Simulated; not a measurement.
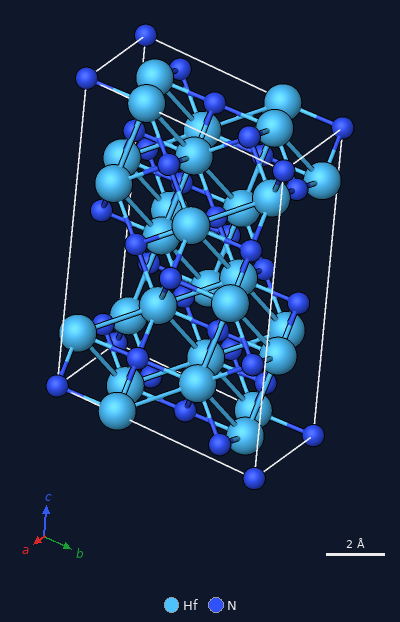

**Figure 1.** The structure (ball-and-stick view of the cell of the calculation, seen slightly off an axis). An atom can appear more than once, as a periodic image.

Run report: HfN, single-point calculation (part 1 of 2)

The run: single-point calculation of HfN (P6₃/mmc, 48 atoms in the cell). Method and program: DFT PBE, scalar-relativistic, plane waves, PAW, no spin polarisation.

The structure derives from a Materials Project entry.

The input:
```yaml
crystal:
  lattice:
    - [-4.700862, 2.714044, 5.416768]
    - [4.700862, -2.714044, 5.416768]
    - [4.700862, 8.142132, -5.416767]
  atoms:
    - { symbol: Hf, position: [0.541667, 0.208333, 0.0] }
    - { symbol: Hf, position: [0.041667, 0.708333, 0.0] }
    - { symbol: Hf, position: [0.875, 0.041666, 0.166667] }
    - { symbol: Hf, position: [0.375, 0.541666, 0.166667] }
    - { symbol: Hf, position: [0.208334, 0.875, 0.333333] }
    - { symbol: Hf, position: [0.708334, 0.375, 0.333333] }
    - { symbol: Hf, position: [0.541667, 0.708333, 0.5] }
    - { symbol: Hf, position: [0.041667, 0.208333, 0.5] }
    - { symbol: Hf, position: [0.875, 0.541666, 0.666667] }
    - { symbol: Hf, position: [0.375, 0.041666, 0.666667] }
    - { symbol: Hf, position: [0.208334, 0.375, 0.833333] }
    - { symbol: Hf, position: [0.708334, 0.875, 0.833333] }
    - { symbol: Hf, position: [0.958333, 0.291667, 0.0] }
    - { symbol: Hf, position: [0.458333, 0.791667, 0.0] }
    - { symbol: Hf, position: [0.291666, 0.125, 0.166667] }
    - { symbol: Hf, position: [0.791666, 0.625, 0.166667] }
    - { symbol: Hf, position: [0.625, 0.958334, 0.333333] }
    - { symbol: Hf, position: [0.125, 0.458334, 0.333333] }
    - { symbol: Hf, position: [0.958333, 0.791667, 0.5] }
    - { symbol: Hf, position: [0.458333, 0.291667, 0.5] }
    - { symbol: Hf, position: [0.291666, 0.625, 0.666667] }
    - { symbol: Hf, position: [0.791666, 0.125, 0.666667] }
    - { symbol: Hf, position: [0.625, 0.458334, 0.833333] }
    - { symbol: Hf, position: [0.125, 0.958334, 0.833333] }
    - { symbol: "N", position: [0.0, 0.0, 0.0] }
    - { symbol: "N", position: [0.5, 0.5, 0.0] }
    - { symbol: "N", position: [0.333333, 0.833333, 0.166667] }
    - { symbol: "N", position: [0.833333, 0.333333, 0.166667] }
    - { symbol: "N", position: [0.666667, 0.666667, 0.333333] }
    - { symbol: "N", position: [0.166667, 0.166667, 0.333333] }
    - { symbol: "N", position: [0.0, 0.5, 0.5] }
    - { symbol: "N", position: [0.5, 0.0, 0.5] }
    - { symbol: "N", position: [0.333333, 0.333333, 0.666667] }
    - { symbol: "N", position: [0.833333, 0.833333, 0.666667] }
    - { symbol: "N", position: [0.666667, 0.166667, 0.833333] }
    - { symbol: "N", position: [0.166667, 0.666667, 0.833333] }
    - { symbol: "N", position: [0.25, 0.25, 0.0] }
    - { symbol: "N", position: [0.75, 0.75, 0.0] }
    - { symbol: "N", position: [0.583333, 0.083333, 0.166667] }
    - { symbol: "N", position: [0.083333, 0.583333, 0.166667] }
    - { symbol: "N", position: [0.916667, 0.916667, 0.333333] }
    - { symbol: "N", position: [0.416667, 0.416667, 0.333333] }
    - { symbol: "N", position: [0.25, 0.75, 0.5] }
    - { symbol: "N", position: [0.75, 0.25, 0.5] }
    - { symbol: "N", position: [0.583333, 0.583333, 0.666667] }
    - { symbol: "N", position: [0.083333, 0.083333, 0.666667] }
    - { symbol: "N", position: [0.916667, 0.416667, 0.833333] }
    - { symbol: "N", position: [0.416667, 0.916667, 0.833333] }
basis:
  ecutwfc: 420
  fft_grid_basis: typed
kpoints:
  mp_grid: { grid: [2, 2, 2] }
hamiltonian:
  xc: pbe
  pseudopotentials: { kind: paw }
scf:
  occupations: { method: gaussian, width: 0.05 }
output:
  forces: true
  stress: false
  eigenvalues: true
  bader: false
  write_density: true
  volumetric_format: npy
```

Run on 8 threads of Arm Neoverse N1, 98 GiB of memory available, shared host.

Command:
```bash
dft run input.yaml --threads 8 --pin off --max-ram 16384MiB --backend cpu --events-out ev --progress --plain --runs-dir out
```

Log:
```
Warning: the atoms were moved onto the symmetric positions of the space group found under crystal.symmetry.tolerance 1.0e-5 (fractional; no operation is sought that the atoms, as they stand in a round, miss by more than twice it, and no atom is moved by as much as it), and the run uses the moved positions. Before a round's move an operation carried an atom to 1.25e-5 Å from where it should land, the largest such distance. Atom 2 (counting from 0) moved farthest, by 6.26e-6 Å; the longest move in fractions of the cell, of whichever atom, is 0.05 of the tolerance, in 1 round. To run the atoms as typed, lower crystal.symmetry.tolerance until the operations that they miss are no longer found, or set crystal.symmetry.detect: false (a key that needs symmetry detection or time reversal refuses this as the deck is read). The positions used, in the order of the run's atom list: position: [0.541667, 0.208333, 0.0]; position: [0.041667, 0.708333, 0.0]; position: [0.8750003333333334, 0.041666333333333326, 0.16666666666666666]; position: [0.3750003333333334, 0.5416663333333334, 0.16666666666666666]; position: [0.2083336666666667, 0.8749996666666666, 0.33333333333333337]; position: [0.7083336666666666, 0.3749996666666666, 0.33333333333333337]; position: [0.541667, 0.708333, 0.5]; position: [0.041667, 0.208333, 0.5]; position: [0.8750003333333334, 0.5416663333333334, 0.6666666666666666]; position: [0.3750003333333334, 0.041666333333333326, 0.6666666666666666]; position: [0.2083336666666667, 0.3749996666666666, 0.8333333333333334]; position: [0.7083336666666666, 0.8749996666666666, 0.8333333333333334]; position: [0.958333, 0.291667, 0.0]; position: [0.458333, 0.791667, 0.0]; position: [0.2916663333333333, 0.12500033333333335, 0.16666666666666666]; position: [0.7916663333333334, 0.6250003333333334, 0.16666666666666666]; position: [0.6249996666666666, 0.9583336666666666, 0.33333333333333337]; position: [0.12499966666666665, 0.4583336666666667, 0.33333333333333337]; position: [0.958333, 0.791667, 0.5]; position: [0.458333, 0.291667, 0.5]; position: [0.2916663333333333, 0.6250003333333334, 0.6666666666666666]; position: [0.7916663333333334, 0.12500033333333335, 0.6666666666666666]; position: [0.6249996666666666, 0.4583336666666667, 0.8333333333333334]; position: [0.12499966666666665, 0.9583336666666666, 0.8333333333333334]; position: [0.0, 0.0, 0.0]; position: [0.5, 0.5, 0.0]; position: [0.33333333333333337, 0.8333333333333334, 0.16666666666666666]; position: [0.8333333333333334, 0.33333333333333337, 0.16666666666666666]; position: [0.6666666666666666, 0.6666666666666666, 0.33333333333333337]; position: [0.16666666666666666, 0.16666666666666666, 0.33333333333333337]; position: [0.0, 0.5, 0.5]; position: [0.5, 0.0, 0.5]; position: [0.33333333333333337, 0.33333333333333337, 0.6666666666666666]; position: [0.8333333333333334, 0.8333333333333334, 0.6666666666666666]; position: [0.6666666666666666, 0.16666666666666666, 0.8333333333333334]; position: [0.16666666666666666, 0.6666666666666666, 0.8333333333333334]; position: [0.25, 0.25, 0.0]; position: [0.75, 0.75, 0.0]; position: [0.5833333333333334, 0.08333333333333336, 0.16666666666666666]; position: [0.08333333333333336, 0.5833333333333334, 0.16666666666666666]; position: [0.9166666666666666, 0.9166666666666666, 0.33333333333333337]; position: [0.41666666666666663, 0.41666666666666663, 0.33333333333333337]; position: [0.25, 0.75, 0.5]; position: [0.75, 0.25, 0.5]; position: [0.5833333333333334, 0.5833333333333334, 0.6666666666666666]; position: [0.08333333333333336, 0.08333333333333336, 0.6666666666666666]; position: [0.9166666666666666, 0.41666666666666663, 0.8333333333333334]; position: [0.41666666666666663, 0.9166666666666666, 0.8333333333333334]; The lattice was moved too: crystal.lattice keeps the space group found at crystal.symmetry.tolerance 1.0e-5 only nearly: the operation that it misses by the most changes a squared length by the fraction 2.16e-7. The run uses the lattice that is a stretch of the typed one, with no rotation, onto the one that keeps every operation to a double's rounding (on a very oblique basis the stretch itself rounds by more); the deck's lattice vector that moved farthest moved by 5.84e-7 Å. To run the lattice as typed, set crystal.symmetry.tolerance under 3.75e-8, the least fraction by which an operation that the lattice misses changes a squared length (the same key also sets how far an atom may lie from its image, so lowering it can lose operations that the atoms keep only within it), or set crystal.symmetry.detect: false, as for the atoms. crystal.lattice made exact, in Å and degrees: [[-4.700862169530927, 2.7140437063638236, 5.416767999999991], [4.700861881457806, -2.7140442053211005, 5.416767999999994], [4.700862220519681, 8.142132205321134, -5.416767499999993]]. Pasted over the deck's crystal.lattice, beside positions in fractional coordinates, it runs the same cell (given as lengths and angles, that cell in the form's own orientation, a rigid turn of the misfit's size from the one run here, for which a checkpoint.post_process_only pass over this run's state can be refused: where this run relaxes nothing, give such a pass this deck's own crystal.lattice, as typed; behind a relaxation, as crystal.lattice, the state's own cell, identity.cell in its checkpoint.json), and a matrix so pasted ends this notice, except on a very skew basis of the lattice, where the rounding of the pasted numbers themselves can read as a misfit: the cell is then moved again, and that move is told again. The lattice as run is in this notice's lattice.as_run_ang field (Run.prep()["deck_notices"] in Python, the deck_notice line of an events file, deck_notices of dft run --dry-run=json, or deck_notices in record.json in the deck's checkpoint.write directory).
Engine: dft, aarch64-unknown-linux-gnu
Pseudopotentials: kind: paw
Pseudopotential: Hf, paw, valence charge 26, recommended cutoff 420 eV (normal), Hf.paw
Pseudopotential: N, paw, valence charge 5, recommended cutoff 420 eV (normal), N.paw
Functional definition: PBE
  parameter kappa = 0.804
  parameter beta = 0.06672455060314922
  exchange = pbe_x(kappa = kappa, mu = beta*pi^2/3)
  correlation = pbe_c(beta = beta)
Crystal: 48 atoms, lattice volume = 552.872 Å³
Basis set: ecut = 420 eV, 10751 PW (Γ), exchange–correlation on 108×108×150 points (8 copies of the dense FFT grid, shifted against one another)
Bands: 447, of which v1, the nominal top of the filled ones, is band 372 counted from 1 (371 counted from 0)
Symmetry: 96 space group operations
Space group: P63/mmc (ITA 194), of the structure as read, at distance tolerance 8.2e-5 Å
k-points: 5 of 8
Non-local potential: Hf, projectors of the file, l = 0: 3, l = 1: 2, l = 2: 2, l = 3: 3
Non-local potential: N, projectors of the file, l = 0: 2, l = 1: 2, l = 2: 1
PAW form: soft (Blöchl's): semilocal exchange-correlation on the pseudo side does not see the compensation charge
PAW one-centre angular grid: Hf, 590 points (default); XC on 64 Gauss nodes
PAW one-centre angular grid: N, 110 points (default); XC on 64 Gauss nodes
Initial density: superposition of atomic densities (neutral atoms: chi_scale 0, normalization atom), corrected by the library's trained network
Initial wavefunctions: pseudopotential atomic-orbital guess
Functional: x = pbe(κ = 0.804, μ = 0.2195149727645171), c = pbe(β = 0.06672455060314922)
SCF iter   1: F=—  HF=-386606.850431 eV  |F-HF|=—  |Δ(HF+E_count)|=         —  Δρ=7.94e-3  dr2=3.08e-1  ethr=1.77e-3  ⟨swp⟩=5.4  Hψ=6506  notcnv=0  defer=111
preconditioner: auto → Resta (q_TF=auto, 2.867 Å⁻¹)  ε∞=6.3  [insulator: Δε(μ)=0.081 eV  Ē_g=18.111 eV  σ=0.050 eV  W_gap=0.74  n_scr=204 (ndim 8)  ℏωp=41.7 eV  f_vac=0.000  D(μ)=14.75/eV (n_scr^D=102)  ε∞_Penn≈6.3]
SCF iter   2: F=—  HF=-386606.791264 eV  |F-HF|=—  |Δ(HF+E_count)|=   5.92e-2  Δρ=3.56e-3  dr2=5.87e-2  ethr=4.14e-5  ⟨swp⟩=2.0  Hψ=3483  notcnv=0  defer=282
SCF iter   3: F=—  HF=-386606.779302 eV  |F-HF|=—  |Δ(HF+E_count)|=   1.20e-2  Δρ=8.26e-4  dr2=3.39e-3  ethr=7.88e-6  ⟨swp⟩=2.0  Hψ=3296  notcnv=0  defer=202
automatic band count: iteration 3 solves 431 bands in place of 447: the levels show a gap, and the empty bands left out lie too high to hold charge; the band table lists the bands solved (type scf.n_extra_bands for more)
SCF iter   4: F=—  HF=-386606.779217 eV  |F-HF|=—  |Δ(HF+E_count)|=   8.50e-5  Δρ=3.16e-4  dr2=4.26e-4  ethr=4.55e-7  ⟨swp⟩=2.0  Hψ=3781  notcnv=0  defer=202
SCF iter   5: F=—  HF=-386606.778398 eV  |F-HF|=—  |Δ(HF+E_count)|=   8.19e-4  Δρ=1.28e-4  dr2=5.63e-5  ethr=5.72e-8  ⟨swp⟩=2.6  Hψ=4057  notcnv=0  defer=202
SCF iter   6: F=—  HF=-386606.779400 eV  |F-HF|=—  |Δ(HF+E_count)|=   1.00e-3  Δρ=1.85e-5  dr2=1.38e-6  ethr=7.56e-9  ⟨swp⟩=2.0  Hψ=3422  notcnv=0  defer=202
SCF iter   7: F=—  HF=-386606.779400 eV  |F-HF|=—  |Δ(HF+E_count)|=   2.23e-7  Δρ=4.10e-6  dr2=5.67e-8  ethr=1.34e-11  ⟨swp⟩=11.4  Hψ=12676  notcnv=0
SCF iter   8: F=-386606.779400 eV  HF=-386606.779400 eV  |F-HF|=2.33e-10  |Δ(HF+E_count)|=   4.30e-8  Δρ=8.73e-7  dr2=3.51e-9  ethr=7.62e-12  ⟨swp⟩=4.8  Hψ=7606  notcnv=0
SCF 1 converged in 8 iterations: F = -386606.779400 eV  dr2 = 3.51e-9
  greatest PAW one-centre occupation: 0.998 electrons in one spin orbital (limit 2), on the Hf atom at site 23 (counted from 0), in its partial waves of l = 0
SCF converged after 8 iterations
Free energy (F): -386606.779400 eV
Harris-Foulkes:  -386606.779400 eV  (|F-HF|=2.33e-10)
Internal energy: -386606.758549 eV  (E = F + TS)
E sigma→0 (E₀):  -386606.768975 eV
Entropy (-TS):   -0.020851 eV (-0.434 meV/atom)
Fermi energy:    23.232486 eV
--- Per-component energies (eV) ---
  E_band       = 4362.353134
  E_kinetic    = 13375.105070
  E_local      = -113280.401368  (includes V_loc(G=0)·N_el)
  E_nonlocal   = -28760.023898
  E_hartree    = 53805.561378
  E_xc         = -8684.378534
  E_vxc        = -8282.475001  (∫ρ·V_xc dr)
  E_paw        = -169317.513966  (= ΣΔE_a)
  E_vpaw       = 33699.030237  (= ΣTr[D̂ρ^β])
  E_aug_tail   = 0.002318  (compensation charges beyond the density's cutoff)
  E_ewald      = -133745.109547
  E_smearing   = -0.020851  (= −TS)
  E_closure    = -0.000000  (closes the sum)
  Σ components = -386606.779400   (vs F -386606.779400, Δ=0.00e0)
```

Cost: the run behind this (48 atoms in its input) needed 33 s of wall time on 8 threads of Arm Neoverse N1. The machine was shared with other jobs. The program was a development build.
